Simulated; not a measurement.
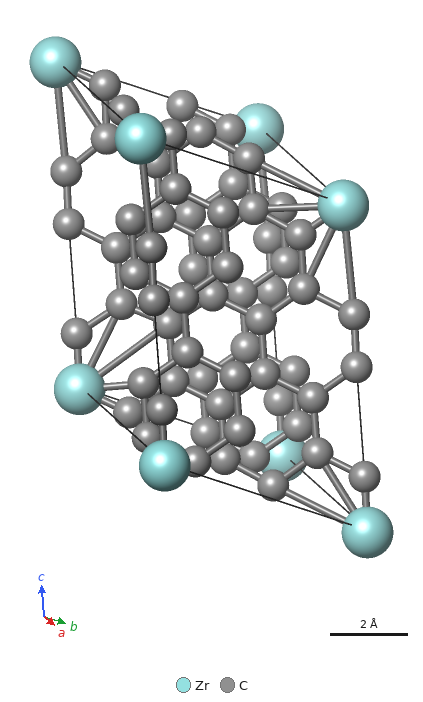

Fig. 1: The input geometry (ball-and-stick view of the cell of the calculation, seen slightly off an axis). An atom can appear more than once, as a periodic image.

ZrC₄₇: geometry relaxation (part 1 of 5)

- system: ZrC₄₇ (defect cell, 48 atoms in the cell)
- method: DFT PBE, scalar-relativistic, plane waves, PAW, spin-polarised

The structure derives from an entry of the Crystallography Open Database.

The input:
```yaml
crystal:
  lattice:
    - [3.705, -2.139083, -6.79]
    - [3.705, -2.139083, 6.79]
    - [-7.41, -4.278165, 0.0]
  atoms:
    - { symbol: Zr, position: [-0.0032846214, -0.0053192366, -0.0073199552], spin: 0.5 }
    - { symbol: C, position: [0.5, 0.5, 0.0] }
    - { symbol: C, position: [0.6716210009, 0.6719948412, 0.839592134] }
    - { symbol: C, position: [0.1600598242, 0.1594305311, 0.8306192757] }
    - { symbol: C, position: [0.333333, 0.333334, 0.666667] }
    - { symbol: C, position: [0.8280750357, 0.8318438048, 0.6648105878] }
    - { symbol: C, position: [0.0, 0.0, 0.5] }
    - { symbol: C, position: [0.5, 0.5, 0.5] }
    - { symbol: C, position: [0.666667, 0.666666, 0.333333] }
    - { symbol: C, position: [0.1678863336, 0.1700922898, 0.3290700997] }
    - { symbol: C, position: [0.3345132744, 0.3364204184, 0.1660782957] }
    - { symbol: C, position: [0.8341569687, 0.8365063145, 0.1649533065] }
    - { symbol: C, position: [0.75, 0.25, 0.0] }
    - { symbol: C, position: [0.25, 0.75, 0.0] }
    - { symbol: C, position: [0.416667, 0.916666, 0.833333] }
    - { symbol: C, position: [0.916667, 0.416666, 0.833333] }
    - { symbol: C, position: [0.083333, 0.583334, 0.666667] }
    - { symbol: C, position: [0.583333, 0.083334, 0.666667] }
    - { symbol: C, position: [0.75, 0.25, 0.5] }
    - { symbol: C, position: [0.25, 0.75, 0.5] }
    - { symbol: C, position: [0.416667, 0.916666, 0.333333] }
    - { symbol: C, position: [0.916667, 0.416666, 0.333333] }
    - { symbol: C, position: [0.083333, 0.583334, 0.166667] }
    - { symbol: C, position: [0.583333, 0.083334, 0.166667] }
    - { symbol: C, position: [0.1671256926, 0.1674951849, -0.0031906907], spin: 0.5 }
    - { symbol: C, position: [0.6624290757, 0.6699486651, -0.0080711217] }
    - { symbol: C, position: [0.8327437784, 0.8333430658, 0.8317039228], spin: 0.5 }
    - { symbol: C, position: [0.330834, 0.335833, 0.833333] }
    - { symbol: C, position: [0.4975, 0.502501, 0.666667] }
    - { symbol: C, position: [0.9980544394, 0.0079368124, 0.6620777793] }
    - { symbol: C, position: [0.164167, 0.169167, 0.5] }
    - { symbol: C, position: [0.664167, 0.669167, 0.5] }
    - { symbol: C, position: [0.830834, 0.835833, 0.333333] }
    - { symbol: C, position: [0.3330610933, 0.3359763186, 0.3418515172] }
    - { symbol: C, position: [0.4975, 0.502501, 0.166667] }
    - { symbol: C, position: [0.9985502618, -3.50746e-05, 0.1644001313], spin: 0.5 }
    - { symbol: C, position: [0.580833, 0.085833, 0.0] }
    - { symbol: C, position: [0.080833, 0.585833, 0.0] }
    - { symbol: C, position: [0.2475, 0.752499, 0.833333] }
    - { symbol: C, position: [0.7475, 0.252499, 0.833333] }
    - { symbol: C, position: [0.914166, 0.419167, 0.666667] }
    - { symbol: C, position: [0.414166, 0.919167, 0.666667] }
    - { symbol: C, position: [0.580833, 0.085833, 0.5] }
    - { symbol: C, position: [0.080833, 0.585833, 0.5] }
    - { symbol: C, position: [0.2475, 0.752499, 0.333333] }
    - { symbol: C, position: [0.7475, 0.252499, 0.333333] }
    - { symbol: C, position: [0.914166, 0.419167, 0.166667] }
    - { symbol: C, position: [0.414166, 0.919167, 0.166667] }
magnetization:
  spin_polarized: true
basis:
  ecutwfc: 420
  fft_grid_basis: typed
kpoints:
  mp_grid: { grid: [2, 2, 2] }
hamiltonian:
  xc: pbe
  pseudopotentials: { kind: paw }
scf:
  occupations: { method: gaussian, width: 0.05 }
output:
  forces: true
  stress: false
  eigenvalues: false
  bader: false
  write_density: false
  volumetric_format: npy
  populations: true
relax:
  adjacent_minimum: "off"
  max_steps: 30
  f_tol: 0.05
```

Hardware: 4 threads of Intel Xeon (Granite Rapids), 32 GiB of memory available, shared host.

Launched with:
```bash
dft run input.yaml --threads 4 --pin off --max-ram 10240MiB --backend cpu --events-out ev --progress --plain --runs-dir out
```

Output:
```
settings of this run that can trade accuracy for cost: output.eigenvalues: false. Do not mix this run's numbers with those of runs without the same settings; the input reference describes each key
Engine: dft, x86_64-unknown-linux-gnu
Pseudopotentials: kind: paw
Pseudopotential: Zr, paw, valence charge 12, recommended cutoff 420 eV (normal), Zr.paw
Pseudopotential: C, paw, valence charge 4, recommended cutoff 420 eV (normal), C.paw
Functional definition: PBE
  parameter kappa = 0.804
  parameter beta = 0.06672455060314922
  exchange = pbe_x(kappa = kappa, mu = beta*pi^2/3)
  correlation = pbe_c(beta = beta)
Crystal: 48 atoms, lattice volume = 430.502 Å³
Basis set: ecut = 420 eV, 8441 PW (Γ), exchange–correlation on 108×108×120 points (8 copies of the dense FFT grid, shifted against one another)
Bands: 149, of which v1, the nominal top of the filled ones, is band 100 counted from 1 (99 counted from 0)
Symmetry: 1 space group operations
Space group: P1 (ITA 1), of the structure as read, at distance tolerance 7.6e-5 Å
Magnetic group: BNS 1.1 (UNI 1), of the structure as read, at distance tolerance 7.6e-5 Å
k-points: 8
Non-local potential: Zr, projectors of the file, l = 0: 3, l = 1: 2, l = 2: 2, l = 3: 2
Non-local potential: C, projectors of the file, l = 0: 2, l = 1: 2, l = 2: 1
PAW form: soft (Blöchl's): semilocal exchange-correlation on the pseudo side does not see the compensation charge
PAW one-centre angular grid: Zr, 590 points (default); XC on 64 Gauss nodes
PAW one-centre angular grid: C, 110 points (default); XC on 64 Gauss nodes
Initial density: superposition of atomic densities (chi_scale 0.1, normalization cell, long waves kept (reshape's long-wave potential 0.21 eV rms))
Starting moments: Σ|m| = 2 μB on 4 of 48 sites
Initial wavefunctions: pseudopotential atomic-orbital guess
Functional: x = pbe(κ = 0.804, μ = 0.2195149727645171), c = pbe(β = 0.06672455060314922)
SCF iter   1: F=—  HF=-15897.745397 eV  |F-HF|=—  |Δ(HF+E_count)|=         —  Δρ=7.22e-2 (↑6.77e-2 ↓7.22e-2)  dr2=9.21e1  dr2_m=2.11e-1  M=0.276 μB ∫|m|=0.560 μB  β_m=0.30  ethr=3.10e-3  ⟨swp⟩=5.2  Hψ=10173  notcnv=0  defer=492
Mixer restart at iter 1: flushing history
preconditioner: auto → Resta (q_TF=auto, 2.401 Å⁻¹)  ε∞=3.5  [insulator: Δε(μ)=0.054 eV  Ē_g=15.601 eV  σ=0.050 eV  W_gap=0.51  n_scr=94 (ndim 8)  ℏωp=24.8 eV  f_vac=0.000  D(μ)=13.94/eV (n_scr^D=94)  ε∞_Penn≈3.5]
spin=Collinear: Resta preconditioning applied to the charge; magnetization (m = ρ↑ − ρ↓) channel mixes plain (no charge-response kernel on spin).
SCF iter   2: F=—  HF=-15918.025651 eV  |F-HF|=—  |Δ(HF+E_count)|=    2.03e1  Δρ=4.91e-2 (↑4.77e-2 ↓4.91e-2)  dr2=4.39e1  dr2_m=1.09e-1  M=0.692 μB ∫|m|=0.806 μB  β_m=0.62  ethr=3.10e-3  ⟨swp⟩=3.0  Hψ=4489  notcnv=0  defer=675
preconditioner: auto → Kerker (q_TF=auto, 2.401 Å⁻¹)  [metal: Δε(μ)=0.003 eV  Ē_g=15.550 eV  σ=0.050 eV  W_gap=0.03  n_scr=94 (ndim 8)  ℏωp=24.8 eV  f_vac=0.000  D(μ)=19.42/eV (n_scr^D=162)]
spin=Collinear: Kerker preconditioning applied to the charge; magnetization (m = ρ↑ − ρ↓) channel mixes plain (no charge-response kernel on spin).
SCF iter   3: F=—  HF=-15941.505053 eV  |F-HF|=—  |Δ(HF+E_count)|=    2.35e1  Δρ=9.60e-3 (↑8.25e-3 ↓9.60e-3)  dr2=2.15e0  dr2_m=2.13e-2  M=0.785 μB ∫|m|=0.888 μB  β_m=0.67  ethr=3.10e-3  ⟨swp⟩=3.8  Hψ=4957  notcnv=0  defer=674
SCF iter   4: F=—  HF=-15941.268473 eV  |F-HF|=—  |Δ(HF+E_count)|=   2.37e-1  Δρ=4.72e-3 (↑4.72e-3 ↓4.48e-3)  dr2=3.34e-1  dr2_m=3.02e-3  M=0.922 μB ∫|m|=1.002 μB  β_m=0.83  ethr=1.07e-3  ⟨swp⟩=2.1  Hψ=3957  notcnv=0  defer=684
SCF iter   5: F=—  HF=-15941.437504 eV  |F-HF|=—  |Δ(HF+E_count)|=   1.69e-1  Δρ=2.87e-3 (↑2.52e-3 ↓2.87e-3)  dr2=1.30e-1  dr2_m=2.02e-3  M=1.003 μB ∫|m|=1.088 μB  β_m=0.78  ethr=1.67e-4  ⟨swp⟩=2.0  Hψ=4360  notcnv=0  defer=684
preconditioner: auto → Resta (q_TF=auto, 2.401 Å⁻¹)  ε∞=3.5  [insulator: Δε(μ)=0.068 eV  Ē_g=15.666 eV  σ=0.050 eV  W_gap=0.51  n_scr=94 (ndim 8)  ℏωp=24.9 eV  f_vac=0.000  D(μ)=9.00/eV (n_scr^D=58)  ε∞_Penn≈3.5]
spin=Collinear: Resta preconditioning applied to the charge; magnetization (m = ρ↑ − ρ↓) channel mixes plain (no charge-response kernel on spin).
SCF iter   6: F=—  HF=-15941.449853 eV  |F-HF|=—  |Δ(HF+E_count)|=         —  Δρ=1.30e-3 (↑1.05e-3 ↓1.30e-3)  dr2=2.35e-2  dr2_m=1.01e-3  M=1.008 μB ∫|m|=1.108 μB  β_m=0.78  ethr=6.50e-5  ⟨swp⟩=2.0  Hψ=3984  notcnv=0  defer=684
Mixer restart at iter 6: flushing history
SCF iter   7: F=—  HF=-15941.456270 eV  |F-HF|=—  |Δ(HF+E_count)|=   6.42e-3  Δρ=9.02e-4 (↑8.82e-4 ↓9.02e-4)  dr2=1.32e-2  dr2_m=3.77e-5  M=0.997 μB ∫|m|=1.105 μB  β_m=0.70  ethr=1.17e-5  ⟨swp⟩=2.0  Hψ=3932  notcnv=0  defer=684
SCF iter   8: F=—  HF=-15941.455358 eV  |F-HF|=—  |Δ(HF+E_count)|=   9.11e-4  Δρ=3.97e-4 (↑3.87e-4 ↓3.97e-4)  dr2=2.77e-3  dr2_m=4.89e-5  M=1.003 μB ∫|m|=1.115 μB  β_m=0.72  ethr=6.61e-6  ⟨swp⟩=2.0  Hψ=3935  notcnv=0  defer=684
SCF iter   9: F=—  HF=-15941.456060 eV  |F-HF|=—  |Δ(HF+E_count)|=   7.02e-4  Δρ=1.42e-4 (↑1.24e-4 ↓1.42e-4)  dr2=4.54e-4  dr2_m=9.65e-6  M=1.003 μB ∫|m|=1.121 μB  β_m=0.69  ethr=1.39e-6  ⟨swp⟩=2.4  Hψ=3620  notcnv=0  defer=684
SCF iter  10: F=—  HF=-15941.456230 eV  |F-HF|=—  |Δ(HF+E_count)|=   1.70e-4  Δρ=5.25e-5 (↑4.15e-5 ↓5.25e-5)  dr2=4.62e-5  dr2_m=3.76e-6  M=1.002 μB ∫|m|=1.124 μB  β_m=0.81  ethr=2.27e-7  ⟨swp⟩=2.1  Hψ=3452  notcnv=0  defer=684
SCF iter  11: F=—  HF=-15941.456258 eV  |F-HF|=—  |Δ(HF+E_count)|=   2.84e-5  Δρ=5.40e-5 (↑3.03e-5 ↓5.40e-5)  dr2=4.45e-5  dr2_m=3.25e-6  M=1.007 μB ∫|m|=1.133 μB  β_m=0.70  ethr=2.31e-8  ⟨swp⟩=2.0  Hψ=7878  notcnv=0
SCF iter  12: F=—  HF=-15941.456258 eV  |F-HF|=—  |Δ(HF+E_count)|=   2.32e-7  Δρ=2.49e-5 (↑2.48e-5 ↓2.49e-5)  dr2=2.84e-6  dr2_m=2.12e-6  M=1.008 μB ∫|m|=1.136 μB  β_m=0.85  ethr=2.23e-8  ⟨swp⟩=3.0  Hψ=5194  notcnv=0
SCF iter  13: F=—  HF=-15941.456263 eV  |F-HF|=—  |Δ(HF+E_count)|=   5.19e-6  Δρ=2.77e-5 (↑2.52e-5 ↓2.77e-5)  dr2=4.19e-7  dr2_m=2.71e-6  M=1.011 μB ∫|m|=1.145 μB  β_m=0.85  ethr=1.42e-9  ⟨swp⟩=3.0  Hψ=4867  notcnv=0
SCF iter  14: F=-15941.456297 eV  HF=-15941.456294 eV  |F-HF|=3.19e-6  |Δ(HF+E_count)|=   3.11e-5  Δρ=4.68e-5 (↑4.68e-5 ↓4.18e-5)  dr2=5.98e-6  dr2_m=6.96e-6  M=1.028 μB ∫|m|=1.180 μB  β_m=0.87  ethr=2.10e-10  ⟨swp⟩=3.2  Hψ=5559  notcnv=0  recentre
SCF iter  15: F=-15941.456311 eV  HF=-15941.456303 eV  |F-HF|=8.17e-6  |Δ(HF+E_count)|=   8.74e-6  Δρ=5.09e-5 (↑4.04e-5 ↓5.09e-5)  dr2=9.13e-7  dr2_m=8.16e-6  M=1.032 μB ∫|m|=1.188 μB  β_m=0.49  ethr=2.10e-10  ⟨swp⟩=3.0  Hψ=4940  notcnv=0
SCF iter  16: F=-15941.456378 eV  HF=-15941.456362 eV  |F-HF|=1.56e-5  |Δ(HF+E_count)|=   5.91e-5  Δρ=6.51e-5 (↑5.74e-5 ↓6.51e-5)  dr2=5.71e-7  dr2_m=1.47e-5  M=1.053 μB ∫|m|=1.229 μB  β_m=0.62  ethr=2.10e-10  ⟨swp⟩=3.9  Hψ=5565  notcnv=0  defer=684
SCF iter  17: F=-15941.456540 eV  HF=-15941.456518 eV  |F-HF|=2.22e-5  |Δ(HF+E_count)|=   1.56e-4  Δρ=8.91e-5 (↑6.51e-5 ↓8.91e-5)  dr2=3.89e-6  dr2_m=2.33e-5  M=1.089 μB ∫|m|=1.308 μB  β_m=0.74  ethr=2.10e-10  ⟨swp⟩=4.0  Hψ=6543  notcnv=0  defer=684
SCF iter  18: F=-15941.456721 eV  HF=-15941.456762 eV  |F-HF|=4.05e-5  |Δ(HF+E_count)|=   2.43e-4  Δρ=9.79e-5 (↑4.10e-5 ↓9.79e-5)  dr2=6.89e-5  dr2_m=9.08e-6  M=1.140 μB ∫|m|=1.442 μB  β_m=0.97  ethr=2.10e-10  ⟨swp⟩=4.1  Hψ=6893  notcnv=0  defer=684
SCF iter  19: F=-15941.456679 eV  HF=-15941.456707 eV  |F-HF|=2.74e-5  |Δ(HF+E_count)|=   5.51e-5  Δρ=1.15e-4 (↑1.15e-4 ↓9.22e-5)  dr2=8.01e-5  dr2_m=2.90e-5  M=1.153 μB ∫|m|=1.494 μB  β_m=0.97  ethr=2.10e-10  ⟨swp⟩=4.0  Hψ=6509  notcnv=0  defer=684  recentre
SCF iter  20: F=-15941.456731 eV  HF=-15941.456729 eV  |F-HF|=1.52e-6  |Δ(HF+E_count)|=   2.29e-5  Δρ=5.40e-5 (↑4.04e-5 ↓5.40e-5)  dr2=8.42e-6  dr2_m=7.90e-6  M=1.126 μB ∫|m|=1.411 μB  β_m=0.99  ethr=2.10e-10  ⟨swp⟩=4.0  Hψ=6671  notcnv=0  defer=684
SCF iter  21: F=-15941.456746 eV  HF=-15941.456749 eV  |F-HF|=2.47e-6  |Δ(HF+E_count)|=   1.94e-5  Δρ=5.41e-5 (↑5.41e-5 ↓1.97e-5)  dr2=9.80e-6  dr2_m=4.40e-6  M=1.126 μB ∫|m|=1.425 μB  β_m=0.85  ethr=2.10e-10  ⟨swp⟩=3.0  Hψ=5300  notcnv=0  defer=684
SCF iter  22: F=-15941.456687 eV  HF=-15941.456686 eV  |F-HF|=1.11e-6  |Δ(HF+E_count)|=   6.24e-5  Δρ=7.61e-5 (↑7.61e-5 ↓4.80e-5)  dr2=1.60e-5  dr2_m=1.36e-5  M=1.112 μB ∫|m|=1.389 μB  β_m=0.85  ethr=2.10e-10  ⟨swp⟩=1.0  Hψ=8385  notcnv=0  recentre
SCF iter  23: F=-15941.456768 eV  HF=-15941.456768 eV  |F-HF|=4.28e-7  |Δ(HF+E_count)|=   8.21e-5  Δρ=2.39e-5 (↑1.34e-5 ↓2.39e-5)  dr2=2.07e-6  dr2_m=1.01e-6  M=1.137 μB ∫|m|=1.457 μB  β_m=0.90  ethr=2.10e-10  ⟨swp⟩=4.0  Hψ=6738  notcnv=0
SCF iter  24: F=-15941.456769 eV  HF=-15941.456770 eV  |F-HF|=1.17e-6  |Δ(HF+E_count)|=   2.02e-6  Δρ=1.36e-5 (↑1.36e-5 ↓1.16e-5)  dr2=1.83e-6  dr2_m=3.68e-7  M=1.133 μB ∫|m|=1.457 μB  ethr=2.10e-10  ⟨swp⟩=1.0  Hψ=7191  notcnv=0
at 7 of the mixer's solves, the last at iteration 20, it left a direction of its history that read negative out of its fit and stepped the other way along it
SCF 1 converged in 24 iterations: F = -15941.456769 eV  dr2 = 1.83e-6
  greatest PAW one-centre occupation: 1.011 electrons in one spin orbital (limit 2), on the Zr atom at site 0 (counted from 0), in its partial waves of l = 1
relax step   1: F+E_penalty+E_count = -15941.45676931 eV  Δ(F+E_penalty+E_count) = +0.000e0 eV  max|allowed force component| = 4.000e1 eV/Å  Δτ_max = 0.0000 Å  (24 SCF iters, dr2 threshold 6.25e-5 eV, accepted)
Initial density: handed on by an earlier stage of this run
Starting moments: Σ|m| = 2 μB on 4 of 48 sites; this step starts from the density that it was given
Initial wavefunctions: those handed on with the density
iter 1 solved again at ethr=1.91e-3 eV; its pass at ethr=3.10e-3 eV (dr2=3.83e0 eV) is discarded
```

Time and hardware: the run behind this (48 atoms in its input) needed 5.2 min of wall time on 4 threads of Intel Xeon 6975P-C (Granite Rapids). The machine was shared with other jobs. The program was a development build.
